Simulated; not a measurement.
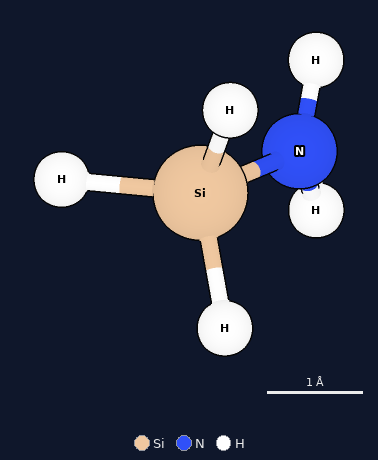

**Figure 1.** The input geometry (ball-and-stick view, seen at an oblique angle). Bond lengths as drawn: H–N 1.01 Å, H–Si 1.49 Å and N–Si 1.72 Å.

# Geometry relaxation, with input and output: SiNH5

- system: SiNH5
- method: RKS PBE0-D4/def2-TZVP

Figures and captions count atoms from 1; the log counts them from 0 in places.

## Input
```yaml
crystal:
  periodic: [false, false, false]
  atoms:
    - {symbol: Si, position_ang: [-0.464276, 0.373989, 1.880929]}
    - {symbol: N, position_ang: [0.633481, -0.734642, 1.165134]}
    - {symbol: H, position_ang: [-1.502819, -0.414030, 2.593697]}
    - {symbol: H, position_ang: [0.292835, 1.225983, 2.834518]}
    - {symbol: H, position_ang: [-1.167615, 1.287927, 0.932746]}
    - {symbol: H, position_ang: [1.536654, -0.448834, 0.827604]}
    - {symbol: H, position_ang: [0.318871, -1.580887, 0.722278]}
basis:
  gaussian: {orbitals: def2-TZVP}
hamiltonian: {xc: pbe0, dispersion: d4}
relax: {f_tol: 0.005, max_steps: 200}
```

Launch command:
```bash
dft run in.yaml --threads 4 --pin off --events-out ev --progress --plain --max-ram 9574MiB
```

## Output
```
Functional definition: PBE0
  name "PBE0"
  cite "Adamo & Barone, J. Chem. Phys. 110, 6158 (1999) doi:10.1063/1.478522"
  cite "Perdew, Burke & Ernzerhof, Phys. Rev. Lett. 77, 3865 (1996) doi:10.1103/PhysRevLett.77.3865"
  parent pbe
  parameter a = 0.25
  parameter kappa = 0.804
  parameter beta = 0.06672455060314922
  exchange = (1 - a)*pbe_x(kappa = kappa, mu = beta*pi^2/3) + a*exact_x
  correlation = pbe_c(beta = beta)
643 factors; their error is unknown
mean field evaluation 1: about -9439.4652 eV, gradient 5.6e1 eV
mean field evaluation 2: about -9432.0538 eV, gradient 7.7e1 eV
mean field evaluation 4: about -9445.2114 eV, gradient 1.0e0 eV
mean field evaluation 8: about -9445.2511 eV, gradient 2.2e-2 eV
mean field -9445.25110266 eV, -347.1065758018 hartree, gradient 4.6e-5 eV, S^2 0.000000; 0 other end points of the search recorded, 0 dependent functions left out
the calculation of the forces begins
reference -9445.25112979 eV, -347.1065767985 hartree; 13, 13 occupied and 85, 85 virtual orbitals, 643 factors
relax step   1: F+E_penalty+E_count = -9445.32048152 eV  Δ(F+E_penalty+E_count) = +0.000e0 eV  max|allowed force component| = 7.754e-2 eV/Å  Δτ_max = 0.0000 Å  (23 SCF iters, accepted)
these checks for a lower state are left out or cut short: starts, cluster_reference, orbital_swaps, neighbouring_geometries, increment
643 factors; their error is unknown
mean field evaluation 16: about -9445.2162 eV, gradient 2.4e-3 eV
mean field -9445.25263434 eV, -347.1066320899 hartree, gradient 8.4e-6 eV, S^2 0.000000; 0 other end points of the search recorded, 0 dependent functions left out
the calculation of the forces begins
reference -9445.25266141 eV, -347.1066330846 hartree; 13, 13 occupied and 85, 85 virtual orbitals, 643 factors
relax step   2: F+E_penalty+E_count = -9445.32201898 eV  Δ(F+E_penalty+E_count) = -1.537e-3 eV  max|allowed force component| = 5.122e-2 eV/Å  Δτ_max = 0.0128 Å  (28 SCF iters, accepted)
these checks for a lower state are left out or cut short: starts, cluster_reference, orbital_swaps, neighbouring_geometries, increment
643 factors; their error is unknown
mean field -9445.25400934 eV, -347.1066826203 hartree, gradient 9.1e-6 eV, S^2 0.000000; 0 other end points of the search recorded, 0 dependent functions left out
the calculation of the forces begins
reference -9445.25403634 eV, -347.1066836125 hartree; 13, 13 occupied and 85, 85 virtual orbitals, 643 factors
relax step   3: F+E_penalty+E_count = -9445.32341725 eV  Δ(F+E_penalty+E_count) = -1.398e-3 eV  max|allowed force component| = 2.159e-1 eV/Å  Δτ_max = 0.0489 Å  (27 SCF iters, accepted)
these checks for a lower state are left out or cut short: starts, cluster_reference, orbital_swaps, neighbouring_geometries, increment
643 factors; their error is unknown
mean field evaluation 32: about -9445.2549 eV, gradient 4.0e-5 eV
mean field -9445.25488471 eV, -347.1067147892 hartree, gradient 8.9e-6 eV, S^2 0.000000; 0 other end points of the search recorded, 0 dependent functions left out
the calculation of the forces begins
reference -9445.25491168 eV, -347.1067157804 hartree; 13, 13 occupied and 85, 85 virtual orbitals, 643 factors
relax step   4: F+E_penalty+E_count = -9445.32425380 eV  Δ(F+E_penalty+E_count) = -8.366e-4 eV  max|allowed force component| = 5.929e-2 eV/Å  Δτ_max = 0.0107 Å  (29 SCF iters, accepted)
these checks for a lower state are left out or cut short: starts, cluster_reference, orbital_swaps, neighbouring_geometries, increment
643 factors; their error is unknown
mean field -9445.25514749 eV, -347.1067244463 hartree, gradient 8.9e-6 eV, S^2 0.000000; 0 other end points of the search recorded, 0 dependent functions left out
the calculation of the forces begins
reference -9445.25517447 eV, -347.1067254380 hartree; 13, 13 occupied and 85, 85 virtual orbitals, 643 factors
relax step   5: F+E_penalty+E_count = -9445.32452004 eV  Δ(F+E_penalty+E_count) = -2.662e-4 eV  max|allowed force component| = 1.241e-2 eV/Å  Δτ_max = 0.0100 Å  (28 SCF iters, accepted)
these checks for a lower state are left out or cut short: starts, cluster_reference, orbital_swaps, neighbouring_geometries, increment
643 factors; their error is unknown
mean field -9445.25517693 eV, -347.1067255283 hartree, gradient 8.9e-6 eV, S^2 0.000000; 0 other end points of the search recorded, 0 dependent functions left out
the calculation of the forces begins
reference -9445.25520392 eV, -347.1067265202 hartree; 13, 13 occupied and 85, 85 virtual orbitals, 643 factors
relax step   6: F+E_penalty+E_count = -9445.32454808 eV  Δ(F+E_penalty+E_count) = -2.804e-5 eV  max|allowed force component| = 3.527e-3 eV/Å  Δτ_max = 0.0038 Å  (29 SCF iters, accepted)
643 factors; their error is unknown
mean field evaluation 64: about -9445.2552 eV, gradient 4.9e-5 eV
```

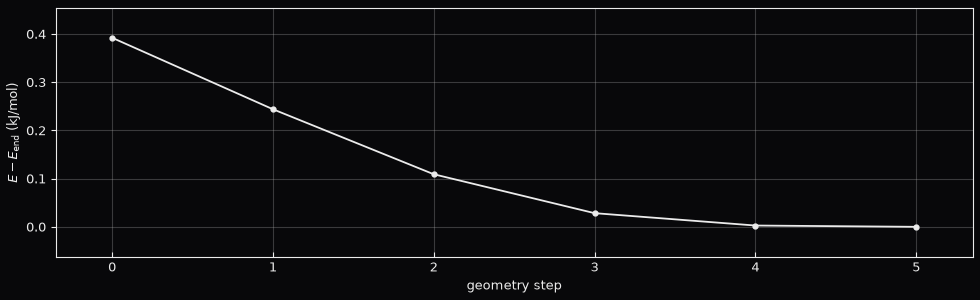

**Figure 2.** Progress of the relaxation, step by step (the first geometry is step 0 here and step 1 in the log).

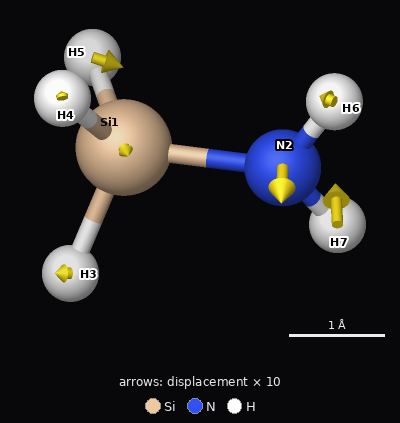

**Figure 3.** The starting structure with the displacements as yellow arrows, magnified 10 times (ball-and-stick view, seen at a tilt). The two geometries are laid on each other by the best rigid fit. Over 5 geometry steps the energy falls by 0.39 kJ/mol. Largest force component: 0.078 eV/Å at the start, 0.0035 eV/Å at the end. The atom that moves furthest after the best rigid fit is H7 (0.059 Å). Largest moves by element: H 0.059 Å, N 0.055 Å, Si 0.013 Å. Among the angles that change: Si1–N2–H6 122.1° → 119.6°. (Atoms are counted from 1 in the order of the input.)

```
mean field -9445.25517693 eV, -347.1067255283 hartree, gradient 3.4e-5 eV, S^2 0.000000; 1 other end points of the search recorded, 0 dependent functions left out
the calculation of the forces begins
reference -9445.25520392 eV, -347.1067265202 hartree; 13, 13 occupied and 85, 85 virtual orbitals, 643 factors
Total energy: -9445.32457507 eV, -347.1092758628 hartree
Atom 0 at    -0.458778     0.363926     1.886966 Å, force    -0.003192     0.000822     0.000644 eV/Å
Atom 1 at     0.649804    -0.762964     1.208911 Å, force     0.003527    -0.000776    -0.001410 eV/Å
Atom 2 at    -1.506004    -0.404068     2.609061 Å, force     0.001750     0.001439    -0.000956 eV/Å
Atom 3 at     0.292287     1.232848     2.829713 Å, force    -0.000695    -0.001870    -0.001678 eV/Å
Atom 4 at    -1.155682     1.260396     0.915741 Å, force     0.000559    -0.000472     0.001368 eV/Å
Atom 5 at     1.522897    -0.434992     0.828260 Å, force    -0.001579    -0.000542     0.000839 eV/Å
Atom 6 at     0.302606    -1.545639     0.678253 Å, force    -0.000371     0.001399     0.001193 eV/Å
Dipole moment:     0.118206    -0.097170    -0.241267 e Å
```

## Trajectory as extended XYZ (Å, eV, eV/Å), 6 frames, from step=1 to step=6
```
7
Properties=species:S:1:pos:R:3:forces:R:3 step=1 energy=-9445.32048
Si   -0.4643    0.3740    1.8809    0.0560  -0.0519  -0.0582
N     0.6335   -0.7346    1.1651    0.0125  -0.0222   0.0775
H    -1.5028   -0.4140    2.5937   -0.0071   0.0066   0.0050
H     0.2928    1.2260    2.8345   -0.0064   0.0071   0.0038
H    -1.1676    1.2879    0.9327   -0.0116   0.0100   0.0033
H     1.5367   -0.4488    0.8276   -0.0260   0.0200  -0.0143
H     0.3189   -1.5809    0.7223   -0.0173   0.0304  -0.0171
7
Properties=species:S:1:pos:R:3:forces:R:3 step=2 energy=-9445.32202
Si   -0.4618    0.3714    1.8809    0.0036  -0.0040  -0.0112
N     0.6379   -0.7406    1.1755    0.0265  -0.0370   0.0512
H    -1.5035   -0.4116    2.5950   -0.0015   0.0006   0.0011
H     0.2906    1.2277    2.8346    0.0008   0.0007  -0.0011
H    -1.1654    1.2842    0.9312   -0.0019   0.0015  -0.0063
H     1.5330   -0.4466    0.8242   -0.0049   0.0254  -0.0151
H     0.3162   -1.5750    0.7155   -0.0226   0.0128  -0.0186
7
Properties=species:S:1:pos:R:3:forces:R:3 step=3 energy=-9445.32342
Si   -0.4575    0.3639    1.8891   -0.0706   0.0870   0.0318
N     0.6511   -0.7605    1.2182    0.1223  -0.2119  -0.2159
H    -1.5062   -0.4102    2.6031    0.0004   0.0201   0.0026
H     0.2920    1.2319    2.8345   -0.0204   0.0016   0.0018
H    -1.1470    1.2602    0.9108   -0.0038  -0.0043   0.0250
H     1.5151   -0.4301    0.8140   -0.0629  -0.0044   0.0567
H     0.2996   -1.5458    0.6871    0.0350   0.1119   0.0981
7
Properties=species:S:1:pos:R:3:forces:R:3 step=4 energy=-9445.32425
Si   -0.4553    0.3632    1.8856   -0.0593   0.0493   0.0413
N     0.6533   -0.7634    1.2103    0.0302  -0.0142  -0.0281
H    -1.5064   -0.4022    2.6047    0.0067  -0.0178  -0.0044
H     0.2850    1.2333    2.8357    0.0193  -0.0077  -0.0090
H    -1.1535    1.2635    0.9186    0.0149  -0.0085  -0.0142
H     1.5203   -0.4355    0.8156    0.0001   0.0093   0.0122
H     0.3037   -1.5494    0.6864   -0.0118  -0.0105   0.0024
7
Properties=species:S:1:pos:R:3:forces:R:3 step=5 energy=-9445.32452
Si   -0.4586    0.3640    1.8867    0.0124  -0.0090   0.0088
N     0.6508   -0.7627    1.2093   -0.0106   0.0064   0.0087
H    -1.5057   -0.4046    2.6075   -0.0047  -0.0026   0.0012
H     0.2912    1.2319    2.8307    0.0020   0.0047   0.0031
H    -1.1536    1.2605    0.9158   -0.0094   0.0101  -0.0103
H     1.5217   -0.4332    0.8252   -0.0005  -0.0083  -0.0053
H     0.3013   -1.5464    0.6817    0.0106  -0.0013  -0.0062
7
Properties=species:S:1:pos:R:3:forces:R:3 step=6 energy=-9445.32455
Si   -0.4588    0.3639    1.8870   -0.0032   0.0008   0.0006
N     0.6498   -0.7630    1.2089    0.0035  -0.0008  -0.0014
H    -1.5060   -0.4041    2.6091    0.0018   0.0014  -0.0010
H     0.2923    1.2328    2.8297   -0.0007  -0.0019  -0.0017
H    -1.1557    1.2604    0.9157    0.0006  -0.0005   0.0014
H     1.5229   -0.4350    0.8283   -0.0016  -0.0005   0.0008
H     0.3026   -1.5456    0.6783   -0.0004   0.0014   0.0012
```

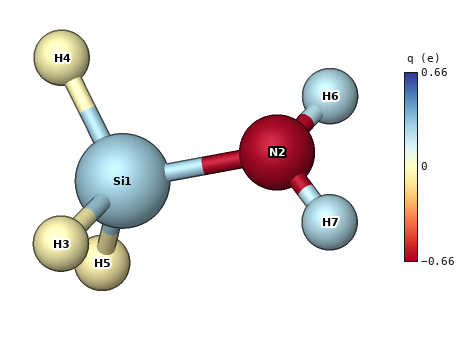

**Figure 4.** Mulliken charges, as the colour of each atom (ball-and-stick view, seen at a tilt; atoms are numbered from 1 in the order of the input; Mulliken charges depend strongly on the basis). By element: Si +0.28, N −0.63 and H −0.05 to +0.24 e.

## Results in brief

- outcome: converged
- total energy: −9445.3246 eV
- mean-field energy: −9445.2552 eV
- dispersion energy: −0.0694 eV
- SCF solution under orbital rotations: stable
- largest force (length of the vector) at the end: 0.004 eV/Å
- dipole moment: 1.37 D
- hardware: 4 threads of Arm Neoverse V1, 23 GiB of memory available, shared host
- wall time: 4.2 s (CPU time 15 s)
- peak memory: 0.57 GiB
